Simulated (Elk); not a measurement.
## Cost against accuracy in the optics of TaC

Settings are changed, step by step, from a base run on TaC. The cell comes from an older database entry, whose edges can differ from later determinations, mostly by under a per cent.

Method: DFT, PBE, all-electron APW+lo, Dirac cores, scalar-relativistic bands, independent-particle optical response without local fields, in Elk 11.2.3 (patched build).

The database entry behind the starting cell differs from later determinations by our own check (0.1 to 0.3 % short, probably kX units), so it need not match the best structure at ambient conditions.

## Step 1: Set-up

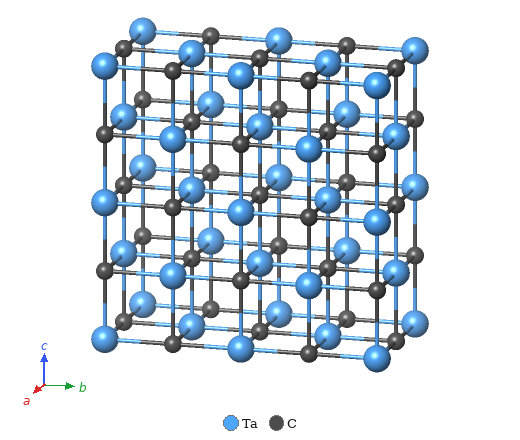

The cell as given, slightly off an axis (tantalum blue, carbon dark grey). 1×2×2 cells are drawn. This picture shows the conventional cell, with its axes. Some periodic images of atoms are drawn too.

## Step 2: Ground state

The self-consistent density comes first; it also tells whether there is a gap, which decides the occupations and the need for a Drude term.

This step: DFT, PBE, all-electron APW+lo, Dirac cores, scalar-relativistic bands, ground state (Elk 11.2.3 (patched build)).

elk.in reads:

```
tasks
  0
  120

xctype
  20

nempty
  8

lorbcnd
  .true.

rgkmax
  7.0

swidth
  0.0018375

maxscl
  100

epsengy
  1e-05

sppath
  './'

avec
  0.000000000000 4.200861175043 4.200861175043
  4.200861175043 0.000000000000 4.200861175043
  4.200861175043 4.200861175043 0.000000000000

atoms
  2
  'Ta.in'
  1
  0.000000000000 0.000000000000 0.000000000000   0.000 0.000 0.000
  'C.in'
  1
  0.500000000000 0.500000000000 0.500000000000   0.000 0.000 0.000

ngridk
  10 10 10

vkloff
  0.5000 0.5000 0.5000
```

Started as:

```sh
$ OMP_NUM_THREADS=2 elk
```

Numbers of over 12 decimals in the logs are rounded to 6 here.

Log:

```text
┌─────────────────────────┐
│ Elk code version 11.2.3 │
└─────────────────────────┘

All units are atomic (Hartree, Bohr, etc.)

┌─────────────────────────────────────────────────┐
│ Ground-state run starting from atomic densities │
└─────────────────────────────────────────────────┘

Lattice vectors :
   0.000000000       4.200861175       4.200861175
   4.200861175       0.000000000       4.200861175
   4.200861175       4.200861175       0.000000000

Reciprocal lattice vectors :
 -0.7478449115      0.7478449115      0.7478449115
[...]
Charges :
 core                        :    48.00000000
 valence                     :    31.00000000
 interstitial                :    3.017175531
 muffin-tins (core leakage)
  species : 1 (Ta)
   atom 1                    :    71.12097248     (  0.1180557021E-05)
  species : 2 (C)
   atom 1                    :    4.861851987     (  0.1717648148E-04)
 total in muffin-tins        :    75.98282447
 total calculated charge     :    78.99995139
 total charge                :    79.00000000
 error                       :   0.4860658453E-04

┌──────────────────────────────┐
│ Self-consistent loop stopped │
└──────────────────────────────┘

Wrote STATE.OUT
[key lines of the parts left out:]
total energy                :     -15664.260984151
```

Run time: 25 s. Hardware: 2 threads of Intel Xeon Platinum 8488C (Sapphire Rapids), shared host; peak memory 0.08 GiB.

Read-outs, printed or worked out from the files:

* total energy: -15664 Ha
* Fermi energy: 14.62 eV
* DOS at the Fermi level: 1.125 states/eV/cell

There are states at the Fermi level within the smearing, so the occupations stay smeared and the carriers get a Drude term.

## Step 3: Independent particles

With the density converged, the vertical transitions are summed over the zone.

This step: DFT, PBE, all-electron APW+lo, Dirac cores, scalar-relativistic bands, independent-particle optical response without local fields (Elk 11.2.3 (patched build)).

Edit elk.in of step 2 so:

```diff
@@ -1,4 +1,9 @@
 tasks
-  0
-  120
+  121
+
+optcomp
+  1 1
+
+intraband
+  .true.
 
@@ -17,9 +22,7 @@
 swidth
-  0.0018375
+  0.0073499
 
-maxscl
-  100
-
-epsengy
-  1e-05
+wplot
+  400 100 0
+  0.0 0.55124
```

Started as:

```sh
$ OMP_NUM_THREADS=2 elk
```

Log:

```text
┌─────────────────────────────────┐
│ Elk code version 11.2.3 started │
└─────────────────────────────────┘

Info(readinput): the functional depends on the density's gradient
 muffin-tin radial points multiplied by    2.00000
 (not where nrmtscf is given)

┌────────────────────┐
│ Current task : 121 │
└────────────────────┘
Info(checkmt): changed muffin-tin radius of species 1 (Ta) from   2.8000 to   2.5266
Info(checkmt): changed muffin-tin radius of species 2 (C) from   1.8000 to   1.6243

Info(dielectric):
 dielectric tensor written to EPSILON_ij.OUT
 optical conductivity written to SIGMA_ij.OUT
 plasma frequency written to PLASMA_ij.OUT
 for components
  i = 1, j = 1

┌──────────────────┐
│ Elk code stopped │
└──────────────────┘
```

It took 2.4 s on 2 threads; peak memory 0.03 GiB.

Read-outs, printed or worked out from the files:

| Quantity | Value |
| --- | --- |
| Drude plasma energy, first axis | 8.803 eV |

Sum at mesh points, not converged in k. The Im ε, E ∥ x by photon energy; read off at these points:

| photon energy (eV) | Im ε, E ∥ x |
| --- | --- |
| 0.50 | 124 |
| 1.00 | 22.0 |
| 1.50 | 14.2 |
| 2.00 | 9.75 |
| 2.50 | 6.46 |
| 3.00 | 7.07 |
| 3.50 | 7.62 |
| 4.00 | 9.87 |
| 4.50 | 14.3 |
| 4.80 | 16.9 |
| 5.00 | 14.9 |
| 5.50 | 10.9 |
| 6.00 | 10.9 |
| 6.50 | 8.82 |
| 7.00 | 9.58 |
| 7.50 | 7.90 |
| 8.00 | 6.81 |
| 8.50 | 7.13 |
| 8.85 | 8.70 |
| 9.00 | 7.92 |
| 9.50 | 4.62 |
| 10.00 | 5.47 |
| 10.12 | 5.71 |
| 10.50 | 4.74 |
| 11.00 | 3.89 |
| 11.50 | 4.94 |
| 11.78 | 5.78 |
| 12.00 | 5.05 |
| 12.50 | 3.96 |
| 13.00 | 3.74 |
| 13.50 | 2.87 |
| 14.00 | 2.18 |
| 14.50 | 2.04 |

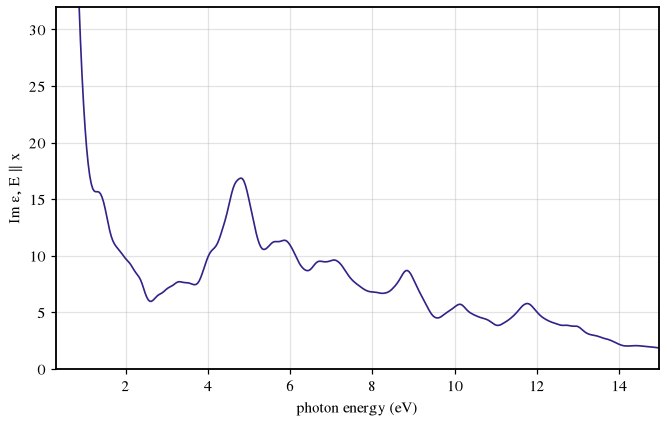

Im ε, E ∥ x against photon energy. Below 1 eV the curve runs off the scale.

## Step 4: A changed input

In this try the input is made faulty on purpose, to show what that does.

Edit elk.in of step 3 so:

```diff
@@ -22,3 +22,3 @@
 swidth
-  0.0073499
+  0.0003675
```

Started as:

```sh
$ OMP_NUM_THREADS=2 elk
```

Log:

```text
┌─────────────────────────────────┐
│ Elk code version 11.2.3 started │
└─────────────────────────────────┘

Info(readinput): the functional depends on the density's gradient
 muffin-tin radial points multiplied by    2.00000
 (not where nrmtscf is given)

┌────────────────────┐
│ Current task : 121 │
└────────────────────┘
Info(checkmt): changed muffin-tin radius of species 1 (Ta) from   2.8000 to   2.5266
Info(checkmt): changed muffin-tin radius of species 2 (C) from   1.8000 to   1.6243

Info(dielectric):
 dielectric tensor written to EPSILON_ij.OUT
 optical conductivity written to SIGMA_ij.OUT
 plasma frequency written to PLASMA_ij.OUT
 for components
  i = 1, j = 1

┌──────────────────┐
│ Elk code stopped │
└──────────────────┘
```

It took 2.4 s on 2 threads; peak memory 0.03 GiB.

The run finished. A setting was moved off its sound value on purpose, so it serves as a test and not as the result.

The fault put into the input: a broadening far under the mesh's level spacing.

The cure is to go back to the base run's input.

The Drude plasma energy along the first axis goes from 8.80 to 13.6 eV, at about the same cost with the bands' step included (this step alone took 2.4 s, against 2.4 s). The lines are 0.01 eV wide here and 0.2 eV there, which moves peaks by itself.

The Im ε has structure finer than the step of the table below, so its rows give means over 0.5 eV, whole bins alone (the curve runs from 0.3 to 15.0 eV). Peaks (eV: height): sound run 4.80: 16.9, 8.85: 8.70, 11.78: 5.78; this run 0.41: 145, 0.64: 154, 1.35: 40.3, 1.46: 30.6, 2.36: 28.7, 4.65: 35.7, 4.88: 35.4.

The runs together. Im ε against photon energy; means over each step:

| photon energy (eV) | sound run | this run |
| --- | --- | --- |
| 1.0 | 25.1 | 4.72 |
| 1.5 | 13.8 | 13.7 |
| 2.0 | 9.75 | 9.40 |
| 2.5 | 6.89 | 4.81 |
| 3.0 | 7.04 | 7.65 |
| 3.5 | 7.59 | 7.26 |
| 4.0 | 9.60 | 9.69 |
| 4.5 | 14.3 | 17.0 |
| 5.0 | 14.6 | 17.3 |
| 5.5 | 11.0 | 10.3 |
| 6.0 | 10.7 | 11.9 |
| 6.5 | 9.05 | 8.96 |
| 7.0 | 9.50 | 9.75 |
| 7.5 | 8.01 | 8.01 |
| 8.0 | 6.84 | 6.44 |
| 8.5 | 7.28 | 6.93 |
| 9.0 | 7.72 | 9.67 |
| 9.5 | 4.94 | 3.97 |
| 10.0 | 5.38 | 6.09 |
| 10.5 | 4.79 | 4.10 |
| 11.0 | 4.06 | 3.07 |
| 11.5 | 4.98 | 5.16 |
| 12.0 | 5.07 | 6.01 |
| 12.5 | 4.00 | 4.08 |
| 13.0 | 3.60 | 3.60 |
| 13.5 | 2.85 | 2.72 |
| 14.0 | 2.23 | 2.01 |
| 14.5 | 2.02 | 1.98 |

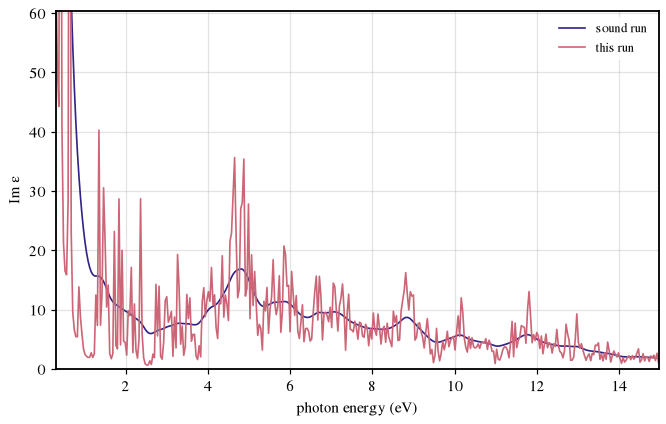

Im ε against photon energy. Below 1 eV the curve runs off the scale.

## Step 5: Ground state for the next step

The next step needs wave functions with its own mesh, basis or number of states, so the ground state is restarted with them.

This step: DFT, PBE, all-electron APW+lo, Dirac cores, scalar-relativistic bands, ground state (Elk 11.2.3 (patched build)).

Edit elk.in of step 4 so:

```diff
@@ -1,9 +1,4 @@
 tasks
-  121
-
-optcomp
-  1 1
-
-intraband
-  .true.
+  1
+  120
 
@@ -13,3 +8,3 @@
 nempty
-  8
+  24
 
@@ -22,7 +17,9 @@
 swidth
-  0.0003675
+  0.0018375
 
-wplot
-  400 100 0
-  0.0 0.55124
+maxscl
+  100
+
+epsengy
+  1e-05
```

Started as:

```sh
$ OMP_NUM_THREADS=2 elk
```

Log:

```text
          :      17580.114911943
 core electron kinetic       :      16985.173222977
 Coulomb                     :     -32921.290772063
 Coulomb potential           :     -26726.497724939
 nuclear-nuclear             :     -1520.6638333590
 electron-nuclear            :     -36105.973650329
 Hartree                     :      4705.3467116250
 Madelung                    :     -19558.041909593
 xc potential                :     -422.56735339159
 exchange                    :     -318.42989755171
[...]
Charges :
 core                        :    48.00000000
 valence                     :    31.00000000
 interstitial                :    3.017175524
 muffin-tins (core leakage)
  species : 1 (Ta)
   atom 1                    :    71.12097249     (  0.1180554605E-05)
  species : 2 (C)
   atom 1                    :    4.861851990     (  0.1717648087E-04)
 total in muffin-tins        :    75.98282448
 total calculated charge     :    78.99995139
 total charge                :    79.00000000
 error                       :   0.4860658818E-04

┌──────────────────────────────┐
│ Self-consistent loop stopped │
└──────────────────────────────┘

Wrote STATE.OUT
[key lines of the parts left out:]
total energy                :     -15664.260984834
```

It took 8.5 s on 2 threads; peak memory 0.12 GiB; 16 s of CPU time.

## Step 6: More empty states

Transitions reach only as high as the empty bands summed, and the bands left out also lower the static response.

This step: DFT, PBE, all-electron APW+lo, Dirac cores, scalar-relativistic bands, independent-particle optical response without local fields (Elk 11.2.3 (patched build)).

Edit elk.in of step 5 so:

```diff
@@ -1,4 +1,9 @@
 tasks
-  1
-  120
+  121
+
+optcomp
+  1 1
+
+intraband
+  .true.
 
@@ -17,9 +22,7 @@
 swidth
-  0.0018375
+  0.0073499
 
-maxscl
-  100
-
-epsengy
-  1e-05
+wplot
+  400 100 0
+  0.0 1.46997
```

Started as:

```sh
$ OMP_NUM_THREADS=2 elk
```

Log:

```text
┌─────────────────────────────────┐
│ Elk code version 11.2.3 started │
└─────────────────────────────────┘

Info(readinput): the functional depends on the density's gradient
 muffin-tin radial points multiplied by    2.00000
 (not where nrmtscf is given)

┌────────────────────┐
│ Current task : 121 │
└────────────────────┘
Info(checkmt): changed muffin-tin radius of species 1 (Ta) from   2.8000 to   2.5266
Info(checkmt): changed muffin-tin radius of species 2 (C) from   1.8000 to   1.6243

Info(dielectric):
 dielectric tensor written to EPSILON_ij.OUT
 optical conductivity written to SIGMA_ij.OUT
 plasma frequency written to PLASMA_ij.OUT
 for components
  i = 1, j = 1

┌──────────────────┐
│ Elk code stopped │
└──────────────────┘
```

The job ended after 7.1 s (2 threads; peak memory 0.03 GiB; 14 s of CPU time).

This step gave:

- centre of weight of the strongest loss peak in the window: 26.42 eV

The runs together. Table of Im ε by photon energy; read off at these points:

| photon energy (eV) | base run | more empty states |
| --- | --- | --- |
| 1.0 | 22.0 | 22.2 |
| 2.0 | 9.75 | 9.75 |
| 3.0 | 7.07 | 7.07 |
| 4.0 | 9.87 | 9.84 |
| 4.8 | 16.9 | 16.9 |
| 5.0 | 14.9 | 14.9 |
| 6.0 | 10.9 | 10.9 |
| 7.0 | 9.58 | 9.57 |
| 8.0 | 6.81 | 6.81 |
| 8.8 | 8.64 | 8.60 |
| 9.0 | 7.92 | 7.92 |
| 10.0 | 5.47 | 5.47 |
| 10.1 | 5.69 | 5.67 |
| 11.0 | 3.89 | 3.90 |
| 11.8 | 5.76 | 5.74 |
| 12.0 | 5.05 | 5.05 |
| 13.0 | 3.74 | 3.73 |
| 14.0 | 2.18 | 2.19 |

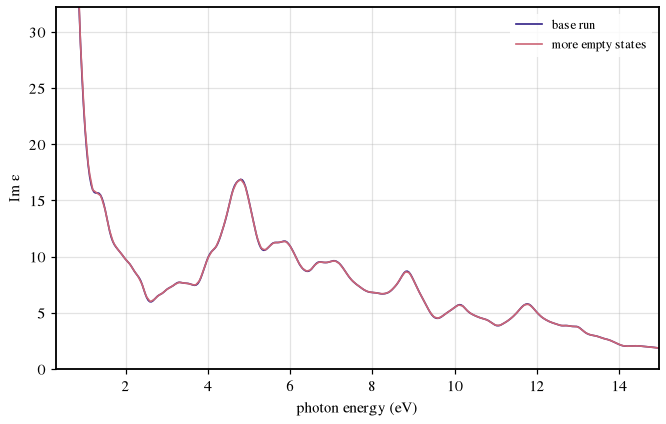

Im ε against photon energy. Below 1 eV the curve runs off the scale.

The Drude plasma energy along the first axis stays at 8.80 eV, in 56 % of the base run's time with the bands' step included (this step alone took 7.1 s, against 2.4 s). Some of the saving comes from restarting its ground state from the converged density.

## Step 7: What came out

```json
{
  "Drude plasma energy, first axis": "8.80 eV"
}
```

**Reading.** The Drude plasma energy along the first axis changes by under 1 % in “more empty states”. Along x the bare Drude plasma energy is 8.8 eV; Re ε first rises through zero at 2.68 eV, far lower, because interband transitions screen the carriers. Im ε is 6.1 there, so the loss peak at that energy is weak. The carriers' damping of 0.2 eV is typed, not computed; at 0.8 eV the carriers give 71 % of Im ε along the first axis; the rest comes from the sum over bands, which at low energy also holds close bands and the noise of the mesh. Spin-orbit coupling is left out although heavy atoms are present. In the base run the sum runs over mesh points 0.24 Å⁻¹ apart with no interpolation, so peaks are partly noise of the mesh, and the Drude plasma energy, a sum over the Fermi surface, isn't converged. Besides steps told in other documents, this task had 2 runs with a known fault of program or setting; those not told in a step above aren't shown.

[Machine, clock and banner lines and Python warnings are left out of the logs.]

[Logs are printed without paths, hosts, clocks, repeated set-up lines and the standing remarks that a program may print on its own settings, such as how far it seeks lower states.]

[Hosts, paths, dates, database ids (printed as entryN), source tags and the programs' standing remarks are cut or masked in the printed files.]
